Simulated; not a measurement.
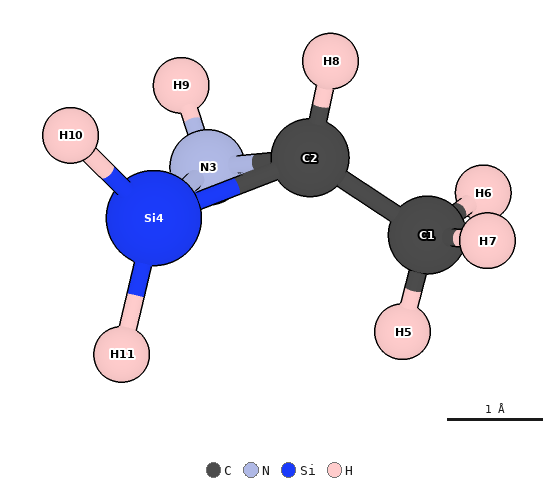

*The input geometry (ball-and-stick view, seen at a tilt; atoms are numbered from 1 in the order of the input).*

Bond lengths as drawn: C–C 1.50 Å, C–H 1.09 to 1.10 Å, C–N 1.49 Å, C–Si 1.84 Å, H–N 1.01 Å, H–Si 1.48 Å and N–Si 1.73 Å.

# C₂H₇NSi: molecular dynamics (part 1 of 2)

C₂H₇NSi, SMILES CC1N[SiH2]1, computed with RKS BLYP/6-31G*.

The geometry comes from this level: PBE0-D4/def2-TZVP. Figures and captions count atoms from 1; the log counts them from 0 in places.

Log
```
Functional definition: BLYP
  name "BLYP"
  cite "Becke, Phys. Rev. A 38, 3098 (1988) doi:10.1103/PhysRevA.38.3098"
  cite "Lee, Yang & Parr, Phys. Rev. B 37, 785 (1988) doi:10.1103/PhysRevB.37.785"
  parameter beta = 0.0042
  parameter a = 0.04918
  parameter b = 0.132
  parameter c = 0.2533
  parameter d = 0.349
  exchange = b88_x(beta = beta)
  correlation = lyp_c(a = a, b = b, c = c, d = d)
1028 factors; their error is unknown
mean field evaluation 1: about -11538.7297 eV, gradient 7.5e1 eV
mean field evaluation 2: about -11467.1516 eV, gradient 1.7e2 eV
mean field evaluation 4: about -11551.1763 eV, gradient 1.9e1 eV
mean field evaluation 8: about -11551.9956 eV, gradient 1.3e-1 eV
mean field evaluation 16: about -11551.9118 eV, gradient 3.4e-4 eV
mean field -11551.91175506 eV, -424.5249268313 hartree, gradient 4.1e-5 eV, S^2 0.000000; 0 other end points of the search recorded, 0 dependent functions left out
the calculation of the forces begins
reference -11551.91205820 eV, -424.5249379717 hartree; 20, 20 occupied and 58, 58 virtual orbitals, 1028 factors
md step     0: t =     0.00 fs  T =   636.4 K  F+E_penalty+E_count = -11551.91175506 eV  E_kin = 0.904820 eV  (28 SCF iters)
these checks for a lower state are left out or cut short: starts, cluster_reference, orbital_swaps, neighbouring_geometries, increment
1028 factors; their error is unknown
mean field -11551.85116178 eV, -424.5227000696 hartree, gradient 1.3e-5 eV, S^2 0.000000; 0 other end points of the search recorded, 0 dependent functions left out
[... from here on the field's lines of each further geometry are left out, up to the last ...]
md step     1: t =     1.00 fs  T =   587.0 K  F+E_penalty+E_count = -11551.85116178 eV  E_kin = 0.834692 eV  (32 SCF iters)
md step     2: t =     2.00 fs  T =   477.8 K  F+E_penalty+E_count = -11551.67312517 eV  E_kin = 0.679383 eV  (32 SCF iters)
md step     3: t =     3.00 fs  T =   375.9 K  F+E_penalty+E_count = -11551.50805898 eV  E_kin = 0.534475 eV  (32 SCF iters)
md step     4: t =     4.00 fs  T =   336.7 K  F+E_penalty+E_count = -11551.43759233 eV  E_kin = 0.478786 eV  (32 SCF iters)
md step     5: t =     5.00 fs  T =   363.2 K  F+E_penalty+E_count = -11551.44426555 eV  E_kin = 0.516437 eV  (32 SCF iters)
md step     6: t =     6.00 fs  T =   417.4 K  F+E_penalty+E_count = -11551.45836106 eV  E_kin = 0.593527 eV  (32 SCF iters)
md step     7: t =     7.00 fs  T =   411.7 K  F+E_penalty+E_count = -11551.41713391 eV  E_kin = 0.585334 eV  (31 SCF iters)
md step     8: t =     8.00 fs  T =   407.7 K  F+E_penalty+E_count = -11551.35726050 eV  E_kin = 0.579672 eV  (31 SCF iters)
md step     9: t =     9.00 fs  T =   405.6 K  F+E_penalty+E_count = -11551.34929160 eV  E_kin = 0.576765 eV  (32 SCF iters)
md step    10: t =    10.00 fs  T =   423.9 K  F+E_penalty+E_count = -11551.36192035 eV  E_kin = 0.602699 eV  (32 SCF iters)
md step    11: t =    11.00 fs  T =   401.1 K  F+E_penalty+E_count = -11551.31873027 eV  E_kin = 0.570240 eV  (32 SCF iters)
md step    12: t =    12.00 fs  T =   380.9 K  F+E_penalty+E_count = -11551.23789427 eV  E_kin = 0.541596 eV  (31 SCF iters)
md step    13: t =    13.00 fs  T =   382.3 K  F+E_penalty+E_count = -11551.19452475 eV  E_kin = 0.543598 eV  (32 SCF iters)
md step    14: t =    14.00 fs  T =   398.7 K  F+E_penalty+E_count = -11551.23089439 eV  E_kin = 0.566953 eV  (32 SCF iters)
md step    15: t =    15.00 fs  T =   393.4 K  F+E_penalty+E_count = -11551.29149862 eV  E_kin = 0.559406 eV  (33 SCF iters)
md step    16: t =    16.00 fs  T =   402.8 K  F+E_penalty+E_count = -11551.33248795 eV  E_kin = 0.572739 eV  (32 SCF iters)
md step    17: t =    17.00 fs  T =   430.1 K  F+E_penalty+E_count = -11551.34522898 eV  E_kin = 0.611583 eV  (50 SCF iters)
md step    18: t =    18.00 fs  T =   440.5 K  F+E_penalty+E_count = -11551.34445493 eV  E_kin = 0.626366 eV  (31 SCF iters)
md step    19: t =    19.00 fs  T =   459.0 K  F+E_penalty+E_count = -11551.34580312 eV  E_kin = 0.652665 eV  (31 SCF iters)
the calculation of the forces begins
reference -11551.34542901 eV, -424.5041147330 hartree; 20, 20 occupied and 58, 58 virtual orbitals, 1028 factors
1028 factors; their error is unknown
mean field evaluation 192: about -11551.3451 eV, gradient 1.6e-5 eV
mean field -11551.34512666 eV, -424.5041036217 hartree, gradient 1.6e-5 eV, S^2 0.000000; 1 other end points of the search recorded, 0 dependent functions left out
the calculation of the forces begins
reference -11551.34542901 eV, -424.5041147330 hartree; 20, 20 occupied and 58, 58 virtual orbitals, 1028 factors
md step    20: t =    20.00 fs  T =   467.6 K  F+E_penalty+E_count = -11551.34512666 eV  E_kin = 0.664916 eV  (51 SCF iters)
```

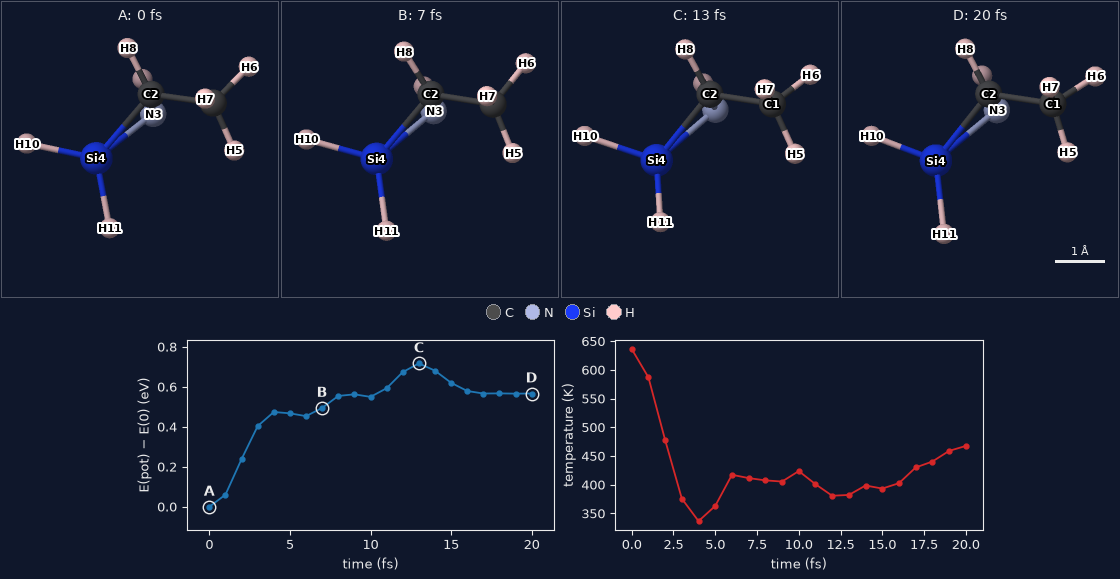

*Frames of the molecular dynamics (ball-and-stick, seen at a tilt) above the curves, on which the letters mark them.*

The trajectory kept here has 21 frames over 20 fs. The temperature starts at 636 K, ranges from 337 to 636 K and averages 416 K over the second half. The potential energy ends 0.567 eV above its first value. After an unweighted best fit of the last frame on the first, the root-mean-square displacement is 0.16 Å.

```
Total energy: -11551.34542901 eV, -424.5041147330 hartree
Atom 0 at    -0.770053     1.217573    -0.187357 Å, force    -0.688021     0.035048     1.548848 eV/Å
Atom 1 at     0.240050     0.259492     0.406790 Å, force    -1.086479     0.201745     0.122048 eV/Å
Atom 2 at    -0.449504    -1.013626     0.730911 Å, force     0.279725    -1.407781    -0.505918 eV/Å
Atom 3 at     0.929500    -1.215716    -0.481428 Å, force    -1.173908     0.443227    -0.946753 eV/Å
Atom 4 at    -1.179327     0.794606    -1.064241 Å, force    -0.415901    -0.242806    -1.674277 eV/Å
Atom 5 at    -1.681935     1.440870     0.429908 Å, force     0.562426    -0.490907     0.335498 eV/Å
Atom 6 at    -0.328119     2.167754    -0.312886 Å, force     0.782791     1.526286    -0.897519 eV/Å
Atom 7 at     0.848352     0.660412     1.195847 Å, force     0.563602     0.507240     0.666538 eV/Å
Atom 8 at    -0.342600    -1.378507     1.700693 Å, force     0.222105     0.095529    -0.544581 eV/Å
Atom 9 at     2.178866    -1.560540     0.133806 Å, force     1.093534    -0.568314     0.148042 eV/Å
Atom 10 at     0.813226    -1.399380    -2.079333 Å, force    -0.139874    -0.099266     1.748074 eV/Å
Dipole moment:     0.232664    -0.016230     0.113370 e Å
```

Trajectory as extended XYZ (Å, eV, eV/Å), 19 of the 21 frames kept, from step=0 to step=20
```
11
Properties=species:S:1:pos:R:3:forces:R:3 step=0 time_fs=0.0 energy=-11551.91175 temperature=636.4
C    -0.7996    1.2658   -0.2167   -0.1438   0.1647  -0.1015
C     0.2120    0.2963    0.3288    0.1632   0.3946   0.2100
N    -0.3301   -1.0366    0.7336   -0.8722  -0.2405   0.1536
Si    0.8581   -1.2044   -0.5077    0.6502  -0.5458  -0.8024
H    -1.4468    0.7838   -0.9520   -0.2247  -0.1167  -0.2331
H    -1.4393    1.6541    0.5831   -0.2356   0.1564   0.2563
H    -0.3051    2.1132   -0.6986    0.1507   0.3016  -0.1653
H     0.9037    0.7453    1.0456    0.2364   0.2135   0.2444
H    -0.1903   -1.3022    1.6975    0.0726  -0.1722   0.6068
H     2.2259   -1.6712   -0.1780    0.2398  -0.0533   0.0181
H     0.3770   -1.7011   -1.8152   -0.0367  -0.1023  -0.1868
11
Properties=species:S:1:pos:R:3:forces:R:3 step=1 time_fs=1.0 energy=-11551.85116 temperature=587.0
C    -0.8000    1.2644   -0.2168    0.1368  -0.0241  -1.2698
C     0.2086    0.2934    0.3308    0.8055   0.6217   0.5185
N    -0.3320   -1.0353    0.7348   -0.7821  -0.6852   1.0222
Si    0.8584   -1.2035   -0.5053   -0.1224  -0.5123  -1.6744
H    -1.4395    0.7869   -1.0003    0.1343   0.1992   0.4763
H    -1.4095    1.6202    0.5936   -0.8164   0.4575   0.5832
H    -0.3027    2.1299   -0.7012   -0.0229  -0.0826   0.1546
H     0.9362    0.7549    1.0383   -0.2691  -0.0486  -0.1120
H    -0.2038   -1.3545    1.7120   -0.0372   0.2828  -0.3836
H     2.2013   -1.6429   -0.1788    0.7998  -0.2765   0.1517
H     0.3898   -1.6627   -1.8827    0.1737   0.0680   0.5334
11
Properties=species:S:1:pos:R:3:forces:R:3 step=2 time_fs=2.0 energy=-11551.67312 temperature=477.8
C    -0.8005    1.2636   -0.2176    0.3154  -0.0410  -2.1185
C     0.2047    0.2903    0.3329    1.3480   0.8106   0.7124
N    -0.3346   -1.0337    0.7383   -0.7225  -1.0408   1.3628
Si    0.8590   -1.2034   -0.5028   -0.7410  -0.4369  -2.3127
H    -1.4325    0.7932   -1.0469    0.3838   0.4193   1.1013
H    -1.3862    1.5919    0.6095   -1.1808   0.6391   0.6791
H    -0.2990    2.1461   -0.7059   -0.1898  -0.4386   0.4612
H     0.9651    0.7648    1.0296   -0.6881  -0.2634  -0.3603
H    -0.2213   -1.4012    1.7185   -0.0651   0.6418  -0.8909
H     2.1850   -1.6199   -0.1753    1.2388  -0.4433   0.2589
H     0.4074   -1.6270   -1.9452    0.3013   0.1533   1.1066
11
Properties=species:S:1:pos:R:3:forces:R:3 step=3 time_fs=3.0 energy=-11551.50806 temperature=375.9
C    -0.8000    1.2625   -0.2198    0.2784   0.1428  -2.2677
C     0.2015    0.2877    0.3355    1.6660   0.8721   0.7518
N    -0.3383   -1.0328    0.7435   -0.6638  -1.2437   1.2189
Si    0.8593   -1.2034   -0.5010   -1.0494  -0.3838  -2.6281
H    -1.4213    0.8032   -1.0836    0.4589   0.4994   1.4877
H    -1.3719    1.5736    0.6302   -1.2189   0.6292   0.3924
H    -0.2956    2.1597   -0.7053   -0.2805  -0.6720   0.6553
H     0.9859    0.7708    1.0162   -0.9128  -0.3651  -0.4193
H    -0.2449   -1.4426    1.7143   -0.0260   0.8665  -0.9726
H     2.1811   -1.6012   -0.1663    1.3950  -0.5111   0.2946
H     0.4286   -1.5912   -1.9963    0.3531   0.1658   1.4870
11
Properties=species:S:1:pos:R:3:forces:R:3 step=4 time_fs=4.0 energy=-11551.43759 temperature=336.7
C    -0.7990    1.2603   -0.2226    0.0120   0.4392  -1.6785
C     0.1999    0.2866    0.3383    1.7146   0.7609   0.6723
N    -0.3431   -1.0326    0.7497   -0.5795  -1.2940   0.7384
Si    0.8596   -1.2035   -0.5006   -1.0067  -0.3693  -2.6168
H    -1.4058    0.8157   -1.1041    0.3698   0.4447   1.5801
H    -1.3712    1.5636    0.6557   -0.9443   0.4503  -0.2506
H    -0.2954    2.1672   -0.6952   -0.2678  -0.7136   0.7002
H     0.9942    0.7725    1.0000   -0.9077  -0.3410  -0.3012
H    -0.2731   -1.4783    1.7020    0.0516   0.9646  -0.7839
H     2.1890   -1.5910   -0.1512    1.2226  -0.4735   0.2463
H     0.4585   -1.5550   -2.0338    0.3354   0.1317   1.6938
11
Properties=species:S:1:pos:R:3:forces:R:3 step=6 time_fs=6.0 energy=-11551.45836 temperature=417.4
C    -0.7961    1.2561   -0.2295   -0.6566   0.6294   0.6555
C     0.1993    0.2839    0.3462    1.1732   0.4044   0.2675
N    -0.3553   -1.0322    0.7623   -0.3592  -0.6556  -1.4443
Si    0.8608   -1.2049   -0.5023   -0.2337  -0.3712  -1.9014
H    -1.3698    0.8488   -1.1016   -0.1877  -0.0066   0.9111
H    -1.4052    1.5570    0.6966   -0.1217  -0.0016  -1.5274
H    -0.3061    2.1577   -0.6488    0.1525  -0.0383   0.3490
H     0.9825    0.7699    0.9707   -0.4320  -0.0805   0.2395
H    -0.3258   -1.5169    1.6479    0.2180   0.3835   0.8246
H     2.2305   -1.5893   -0.1117    0.3137  -0.2293   0.0021
H     0.5436   -1.4757   -2.0577    0.1335  -0.0342   1.6239
11
Properties=species:S:1:pos:R:3:forces:R:3 step=7 time_fs=7.0 energy=-11551.41713 temperature=411.7
C    -0.7943    1.2539   -0.2326   -0.8389   0.3363   1.9402
C     0.2008    0.2820    0.3504    0.7368   0.2535   0.0331
N    -0.3620   -1.0311    0.7681   -0.2361  -0.1316  -2.6739
Si    0.8611   -1.2051   -0.5039    0.3593  -0.3880  -1.2529
H    -1.3529    0.8656   -1.0855   -0.6171  -0.3598   0.1829
H    -1.4274    1.5493    0.6990    0.1284  -0.1146  -1.7435
H    -0.3158    2.1448   -0.6138    0.5584   0.6897  -0.0130
H     0.9684    0.7723    0.9623   -0.0886   0.0681   0.5469
H    -0.3467   -1.5254    1.6223    0.2667  -0.1314   1.8095
H     2.2605   -1.5916   -0.0838   -0.2557  -0.0781  -0.1745
H     0.5916   -1.4360   -2.0453   -0.0133  -0.1442   1.3452
11
Properties=species:S:1:pos:R:3:forces:R:3 step=8 time_fs=8.0 energy=-11551.35726 temperature=407.7
C    -0.7924    1.2513   -0.2332   -0.8486   0.0828   2.8699
C     0.2017    0.2800    0.3550    0.3193   0.0925  -0.2004
N    -0.3698   -1.0289    0.7724   -0.1216   0.0113  -3.1479
Si    0.8620   -1.2058   -0.5059    0.8667  -0.3497  -0.4377
H    -1.3421    0.8785   -1.0658   -1.0117  -0.6870  -0.6160
H    -1.4489    1.5386    0.6847    0.2376  -0.1383  -1.6395
H    -0.3203    2.1365   -0.5786    0.8741   1.2893  -0.3120
H     0.9515    0.7781    0.9562    0.2728   0.2081   0.8550
H    -0.3660   -1.5364    1.6125    0.2933  -0.2912   2.0734
H     2.2883   -1.5923   -0.0539   -0.7073   0.0382  -0.3314
H     0.6406   -1.4023   -2.0204   -0.1746  -0.2561   0.8868
```

Timing: the run behind this (11 atoms in its input) took 34 s of wall time on 2 threads of Arm Neoverse V1. The command was `dft run in.yaml --threads 2 --pin off --events-out ev --progress --plain --max-ram 4352MiB`. The host was shared with other jobs. The program was a development build.
